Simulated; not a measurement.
**Geometry relaxation of C₂H₄FSi (charge +1) (part 1 of 2)**

System: C₂H₄FSi, charge +1.
Method: RKS PBE-D4/def2-SVP.

Figures and captions count atoms from 1; the log counts them from 0 in places.

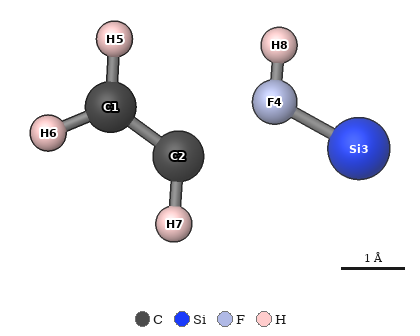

**Figure 1.** The input geometry (ball-and-stick view, seen at a tilt; atoms are numbered from 1 in the order of the input). Bond lengths as drawn: C–C 1.35 Å, C–H 1.09 Å, F–H 0.91 Å and F–Si 1.55 Å.

Input file:
```yaml
crystal:
  periodic: [false, false, false]
  atoms:
    - {symbol: C, position_ang: [-0.793911, 0.546028, -0.905463]}
    - {symbol: C, position_ang: [-0.604752, -0.340252, 0.089410]}
    - {symbol: Si, position_ang: [1.425810, -1.282957, 1.934661]}
    - {symbol: F, position_ang: [1.027239, -0.330086, 0.784848]}
    - {symbol: H, position_ang: [-0.012251, 1.216404, -1.257202]}
    - {symbol: H, position_ang: [-1.752210, 0.633211, -1.410496]}
    - {symbol: H, position_ang: [-1.391494, -1.004704, 0.432210]}
    - {symbol: H, position_ang: [1.693098, 0.223052, 0.504188]}
basis:
  gaussian: {orbitals: def2-SVP}
total_charge: 1
hamiltonian: {xc: pbe, dispersion: d4}
relax: {f_tol: 0.03, max_steps: 250}
```

Command:
```bash
dft run in.yaml --threads 2 --pin off --events-out ev --progress --plain --max-ram 4352MiB
```

What the program printed:
```
Functional definition: PBE
  name "PBE"
  cite "Perdew, Burke & Ernzerhof, Phys. Rev. Lett. 77, 3865 (1996) doi:10.1103/PhysRevLett.77.3865"
  parent pbe
  parameter kappa = 0.804
  parameter beta = 0.06672455060314922
  exchange = pbe_x(kappa = kappa, mu = beta*pi^2/3)
  correlation = pbe_c(beta = beta)
892 factors; their error is unknown
mean field evaluation 1: about -12671.0891 eV, gradient 9.8e1 eV
mean field evaluation 2: about -12416.3175 eV, gradient 2.5e2 eV
mean field evaluation 4: about -12636.0778 eV, gradient 9.2e1 eV
mean field evaluation 8: about -12695.1341 eV, gradient 2.2e1 eV
mean field evaluation 16: about -12699.8646 eV, gradient 6.7e-5 eV
mean field evaluation 32: about -12699.1533 eV, gradient 8.9e0 eV
mean field -12699.86463793 eV, -466.7114171665 hartree, gradient 9.1e-6 eV, S^2 0.000000; 4 other end points of the search recorded, 0 dependent functions left out
the calculation of the forces begins
reference -12699.86467209 eV, -466.7114184219 hartree; 19, 19 occupied and 61, 61 virtual orbitals, 892 factors
relax step   1: F+E_penalty+E_count = -12699.98575811 eV  Δ(F+E_penalty+E_count) = +0.000e0 eV  max|allowed force component| = 8.431e0 eV/Å  Δτ_max = 0.0000 Å  (142 SCF iters, accepted)
these checks for a lower state are left out or cut short: starts, cluster_reference, orbital_swaps, neighbouring_geometries, increment
892 factors; their error is unknown
mean field -12701.81938859 eV, -466.7832529283 hartree, gradient 2.2e-5 eV, S^2 0.000000; 1 other end points of the search recorded, 0 dependent functions left out
[... from here on the field's lines of each further geometry are left out, up to the last ...]
relax step   2: F+E_penalty+E_count = -12701.93486497 eV  Δ(F+E_penalty+E_count) = -1.949e0 eV  max|allowed force component| = 4.788e0 eV/Å  Δτ_max = 0.1948 Å  (75 SCF iters, accepted)
relax step   3: F+E_penalty+E_count = -12702.97465264 eV  Δ(F+E_penalty+E_count) = -1.040e0 eV  max|allowed force component| = 2.123e0 eV/Å  Δτ_max = 0.1945 Å  (84 SCF iters, accepted)
relax step   4: F+E_penalty+E_count = -12703.44912463 eV  Δ(F+E_penalty+E_count) = -4.745e-1 eV  max|allowed force component| = 7.816e-1 eV/Å  Δτ_max = 0.1944 Å  (81 SCF iters, accepted)
relax step   5: F+E_penalty+E_count = -12703.64944318 eV  Δ(F+E_penalty+E_count) = -2.003e-1 eV  max|allowed force component| = 2.128e-1 eV/Å  Δτ_max = 0.1980 Å  (75 SCF iters, accepted)
relax step   6: F+E_penalty+E_count = -12703.70532378 eV  Δ(F+E_penalty+E_count) = -5.588e-2 eV  max|allowed force component| = 5.217e-1 eV/Å  Δτ_max = 0.2000 Å  (76 SCF iters, accepted)
relax step   7: F+E_penalty+E_count = -12703.72906794 eV  Δ(F+E_penalty+E_count) = -2.374e-2 eV  max|allowed force component| = 2.753e-1 eV/Å  Δτ_max = 0.1735 Å  (74 SCF iters, accepted)
relax step   8: F+E_penalty+E_count = -12703.73505729 eV  Δ(F+E_penalty+E_count) = -5.989e-3 eV  max|allowed force component| = 1.854e-1 eV/Å  Δτ_max = 0.0513 Å  (74 SCF iters, accepted)
relax step   9: F+E_penalty+E_count = -12703.74329683 eV  Δ(F+E_penalty+E_count) = -8.240e-3 eV  max|allowed force component| = 1.887e-1 eV/Å  Δτ_max = 0.0751 Å  (75 SCF iters, accepted)
relax step  10: F+E_penalty+E_count = -12703.75264091 eV  Δ(F+E_penalty+E_count) = -9.344e-3 eV  max|allowed force component| = 1.994e-1 eV/Å  Δτ_max = 0.0595 Å  (74 SCF iters, accepted)
relax step  11: F+E_penalty+E_count = -12703.77166280 eV  Δ(F+E_penalty+E_count) = -1.902e-2 eV  max|allowed force component| = 2.446e-1 eV/Å  Δτ_max = 0.0598 Å  (73 SCF iters, accepted)
relax step  12: F+E_penalty+E_count = -12704.00796358 eV  Δ(F+E_penalty+E_count) = -2.363e-1 eV  max|allowed force component| = 1.194e0 eV/Å  Δτ_max = 0.1948 Å  (79 SCF iters, accepted)
relax step  13: F+E_penalty+E_count = -12704.58574789 eV  Δ(F+E_penalty+E_count) = -5.778e-1 eV  max|allowed force component| = 2.941e0 eV/Å  Δτ_max = 0.1964 Å  (53 SCF iters, accepted)
relax step  14: F+E_penalty+E_count = -12705.58360625 eV  Δ(F+E_penalty+E_count) = -9.979e-1 eV  max|allowed force component| = 2.217e0 eV/Å  Δτ_max = 0.1959 Å  (36 SCF iters, accepted)
relax step  15: F+E_penalty+E_count = -12706.40401016 eV  Δ(F+E_penalty+E_count) = -8.204e-1 eV  max|allowed force component| = 1.558e0 eV/Å  Δτ_max = 0.1936 Å  (35 SCF iters, accepted)
relax step  16: F+E_penalty+E_count = -12706.87854816 eV  Δ(F+E_penalty+E_count) = -4.745e-1 eV  max|allowed force component| = 1.074e0 eV/Å  Δτ_max = 0.1909 Å  (34 SCF iters, accepted)
relax step  17: F+E_penalty+E_count = -12707.16300209 eV  Δ(F+E_penalty+E_count) = -2.845e-1 eV  max|allowed force component| = 1.143e0 eV/Å  Δτ_max = 0.1932 Å  (36 SCF iters, accepted)
relax step  18: F+E_penalty+E_count = -12707.31058507 eV  Δ(F+E_penalty+E_count) = -1.476e-1 eV  max|allowed force component| = 1.040e0 eV/Å  Δτ_max = 0.1799 Å  (35 SCF iters, accepted)
relax step  19: F+E_penalty+E_count = -12707.41320276 eV  Δ(F+E_penalty+E_count) = -1.026e-1 eV  max|allowed force component| = 4.389e-1 eV/Å  Δτ_max = 0.0827 Å  (29 SCF iters, accepted)
relax step  20: F+E_penalty+E_count = -12707.44136802 eV  Δ(F+E_penalty+E_count) = -2.817e-2 eV  max|allowed force component| = 7.016e-1 eV/Å  Δτ_max = 0.1210 Å  (29 SCF iters, accepted)
relax step  21: F+E_penalty+E_count = -12707.46898215 eV  Δ(F+E_penalty+E_count) = -2.761e-2 eV  max|allowed force component| = 3.514e-1 eV/Å  Δτ_max = 0.0990 Å  (29 SCF iters, accepted)
relax step  22: F+E_penalty+E_count = -12707.49552305 eV  Δ(F+E_penalty+E_count) = -2.654e-2 eV  max|allowed force component| = 2.098e-1 eV/Å  Δτ_max = 0.1999 Å  (30 SCF iters, accepted)
relax step  23: F+E_penalty+E_count = -12707.50150878 eV  Δ(F+E_penalty+E_count) = -5.986e-3 eV  max|allowed force component| = 1.382e-1 eV/Å  Δτ_max = 0.0776 Å  (30 SCF iters, accepted)
relax step  24: F+E_penalty+E_count = -12707.50397300 eV  Δ(F+E_penalty+E_count) = -2.464e-3 eV  max|allowed force component| = 1.519e-1 eV/Å  Δτ_max = 0.0657 Å  (30 SCF iters, accepted)
relax step  25: F+E_penalty+E_count = -12707.50494555 eV  Δ(F+E_penalty+E_count) = -9.726e-4 eV  max|allowed force component| = 7.890e-2 eV/Å  Δτ_max = 0.0465 Å  (29 SCF iters, accepted)
relax step  26: F+E_penalty+E_count = -12707.50481934 eV  Δ(F+E_penalty+E_count) = +1.262e-4 eV  max|allowed force component| = 1.032e-1 eV/Å  Δτ_max = 0.0381 Å  (30 SCF iters, rejected (line search))
the calculation of the forces begins
reference -12707.39624403 eV, -466.9881985856 hartree; 19, 19 occupied and 61, 61 virtual orbitals, 892 factors
relax step  27: F+E_penalty+E_count = -12707.50579439 eV  Δ(F+E_penalty+E_count) = -8.488e-4 eV  max|allowed force component| = 2.188e-2 eV/Å  Δτ_max = 0.0187 Å  (31 SCF iters, accepted)
892 factors; their error is unknown
mean field evaluation 320: about -12707.3962 eV, gradient 2.1e-5 eV
```

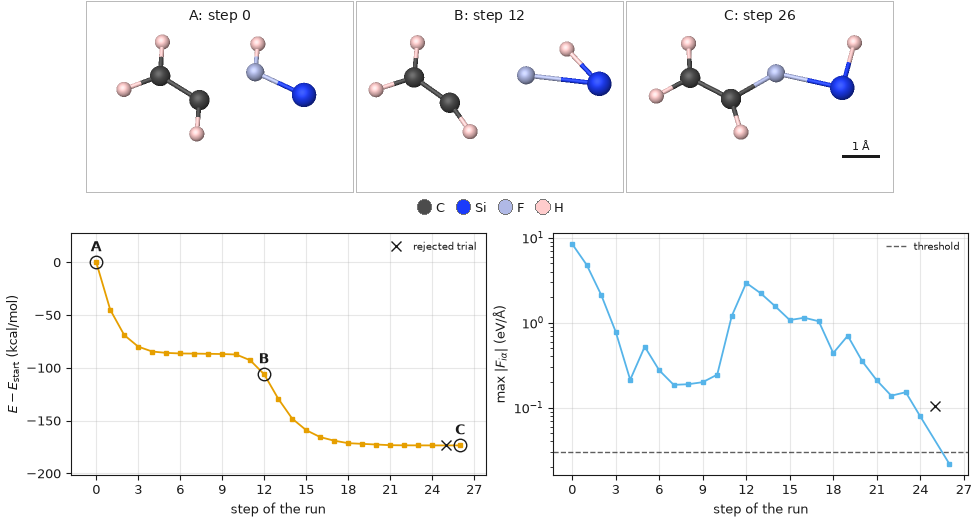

**Figure 2.** Frames of the relaxation (ball-and-stick view, seen at a tilt) above the curves, on which the letters mark them (the first geometry is step 0 here and step 1 in the log).

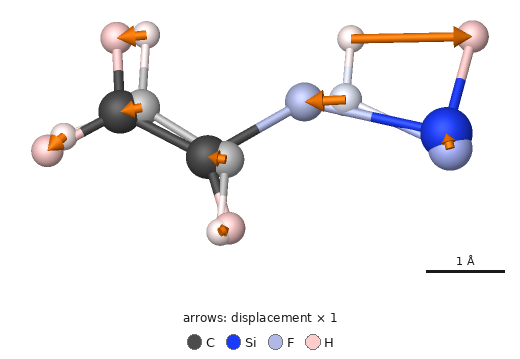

**Figure 3.** Start (faint) and end (solid) with the displacements as orange arrows, at true length (ball-and-stick view, seen at a tilt). The two geometries are laid on each other by the best rigid fit. The atom that moves furthest after the best rigid fit is H8 (1.57 Å). Largest moves by element: H 1.57 Å, F 0.53 Å, C 0.28 Å, Si 0.20 Å. Among the contacts that change: F4–H8 0.910 → 2.363 Å, Si3–H8 2.094 → 1.536 Å, Si3–F4 1.546 → 1.922 Å, C2–F4 1.774 → 1.493 Å. New bonds form: Si3–H8 (2.09 → 1.54 Å). Bonds break: F4–H8 (0.91 → 2.36 Å). Among the angles that change: C1–C2–H7 122.3° → 135.7°, C2–C1–H6 121.4° → 117.3°, H5–C1–H6 115.7° → 119.3°. The energy falls by 173.4 kcal/mol in 26 geometry steps. The largest force component goes from 8.4 to 0.022 eV/Å. The line search rejected the trial step at point 25 (counted from 0) and went back. (Atoms are counted from 1 in the order of the input.)

```
mean field -12707.39621026 eV, -466.9881973445 hartree, gradient 2.1e-5 eV, S^2 0.000000; 1 other end points of the search recorded, 0 dependent functions left out
the calculation of the forces begins
reference -12707.39624403 eV, -466.9881985856 hartree; 19, 19 occupied and 61, 61 virtual orbitals, 892 factors
Total energy: -12707.50582816 eV, -466.9922257279 hartree
Atom 0 at    -1.009374     0.614373    -1.067128 Å, force     0.013401    -0.018099     0.020076 eV/Å
Atom 1 at    -0.726360    -0.224088    -0.090709 Å, force    -0.011556     0.021876    -0.014678 eV/Å
Atom 2 at     1.477131    -1.106478     1.897422 Å, force     0.004709     0.006780    -0.013672 eV/Å
Atom 3 at     0.677756    -0.182119     0.413738 Å, force    -0.003510    -0.008593     0.005931 eV/Å
Atom 4 at    -0.275107     1.310803    -1.500776 Å, force    -0.004817     0.001137    -0.000384 eV/Å
Atom 5 at    -2.040125     0.604056    -1.459421 Å, force     0.006005    -0.001960    -0.001909 eV/Å
Atom 6 at    -1.279055    -0.984338     0.476523 Å, force     0.006382     0.001452     0.002782 eV/Å
Atom 7 at     2.766663    -0.371513     1.502507 Å, force    -0.010614    -0.002593     0.001853 eV/Å
Dipole moment:     0.091856    -0.150747     0.228309 e Å
```

Trajectory as extended XYZ (Å, eV, eV/Å), 26 of the 27 frames kept, from step=1 to step=27:
```
8
Properties=species:S:1:pos:R:3:forces:R:3 step=1 energy=-12699.98576
C    -0.7939    0.5460   -0.9055    0.7369  -1.2799   1.6375
C    -0.6048   -0.3403    0.0894   -4.3623   2.9201  -4.8907
Si    1.4258   -1.2830    1.9347    3.8772  -6.5847   8.4308
F     1.0272   -0.3301    0.7848   -3.6926   2.6111  -4.2678
H    -0.0123    1.2164   -1.2572    0.3844   0.4745  -0.3210
H    -1.7522    0.6332   -1.4105   -0.7444   0.0427  -0.3674
H    -1.3915   -1.0047    0.4322   -0.0624  -1.1390   1.1458
H     1.6931    0.2231    0.5042    3.8630   2.9552  -1.3672
8
Properties=species:S:1:pos:R:3:forces:R:3 step=2 energy=-12701.93486
C    -0.8402    0.5714   -0.9517    0.6162  -0.1791   0.4529
C    -0.6924   -0.3063    0.0168   -2.6335   0.7683  -1.9304
Si    1.5569   -1.3513    2.0615    2.4308  -3.6431   4.7877
F     1.0642   -0.3655    0.8372   -1.4315   2.4440  -3.1241
H    -0.0306    1.2388   -1.2881   -0.0125   0.2024  -0.2134
H    -1.8033    0.6658   -1.4664   -0.4738   0.1042  -0.3136
H    -1.4220   -1.0263    0.4413    0.4547  -0.3013   0.5082
H     1.7590    0.2339    0.5216    1.0496   0.6045  -0.1672
8
Properties=species:S:1:pos:R:3:forces:R:3 step=3 energy=-12702.97465
C    -0.8736    0.5990   -0.9943    0.2330   0.2369  -0.1435
C    -0.7874   -0.2850   -0.0460   -1.4042  -0.2669  -0.3337
Si    1.6865   -1.4209    2.1888    1.2713  -1.5341   2.1230
F     1.0810   -0.3812    0.8606   -0.1816   1.4519  -1.5677
H    -0.0412    1.2575   -1.3119   -0.1635   0.0675  -0.1393
H    -1.8382    0.7063   -1.5234   -0.2245   0.1645  -0.2669
H    -1.4182   -1.0499    0.4674    0.4737   0.1645   0.0376
H     1.7827    0.2349    0.5310   -0.0042  -0.2843   0.2905
8
Properties=species:S:1:pos:R:3:forces:R:3 step=4 energy=-12703.44912
C    -0.9149    0.6248   -1.0393   -0.0827  -0.1545   0.1281
C    -0.8750   -0.2728   -0.0965   -0.5860   0.0217  -0.2779
Si    1.8224   -1.4842    2.3125    0.5846  -0.5157   0.7816
F     1.1016   -0.3908    0.8795    0.1547   0.6214  -0.5706
H    -0.0730    1.2764   -1.3446   -0.0996   0.0349  -0.0804
H    -1.8750    0.7528   -1.5871   -0.0562   0.1413  -0.1716
H    -1.4051   -1.0564    0.4803    0.2350   0.1863  -0.0892
H     1.8105    0.2111    0.5675   -0.1499  -0.3354   0.2799
8
Properties=species:S:1:pos:R:3:forces:R:3 step=5 energy=-12703.64944
C    -0.9756    0.6482   -1.0866   -0.1870   0.0537  -0.1613
C    -0.9530   -0.2490   -0.1546   -0.1477  -0.1545   0.0994
Si    1.9703   -1.5387    2.4323    0.2128  -0.1003   0.1949
F     1.1364   -0.4100    0.9143   -0.0413   0.0160  -0.0342
H    -0.1310    1.2955   -1.3909   -0.0131   0.0468  -0.0440
H    -1.9269    0.7946   -1.6537   -0.0009   0.0928  -0.0873
H    -1.3945   -1.0398    0.4672    0.0682   0.0864  -0.0568
H     1.8658    0.1599    0.6442    0.1089  -0.0408   0.0893
8
Properties=species:S:1:pos:R:3:forces:R:3 step=6 energy=-12703.70532
C    -1.0424    0.6802   -1.1617    0.0788  -0.2261   0.3822
C    -0.9560   -0.1994   -0.2028   -0.2190   0.3866  -0.5217
Si    2.1533   -1.5427    2.5129    0.0833  -0.0831   0.1202
F     1.1259   -0.5131    1.0143    0.0316   0.0732  -0.0578
H    -0.2213    1.3574   -1.4759   -0.0204  -0.0213  -0.0320
H    -2.0002    0.8200   -1.7218    0.0063  -0.0445   0.0149
H    -1.3401   -0.9872    0.4460   -0.0601  -0.0900   0.0577
H     1.8722    0.0455    0.7612    0.0995   0.0052   0.0365
```

A run of the calculation behind this (8 atoms in its input) took 43 s (wall time) on 2 threads of Arm Neoverse V1. The host was shared, so the time is rough. The program was a development build.
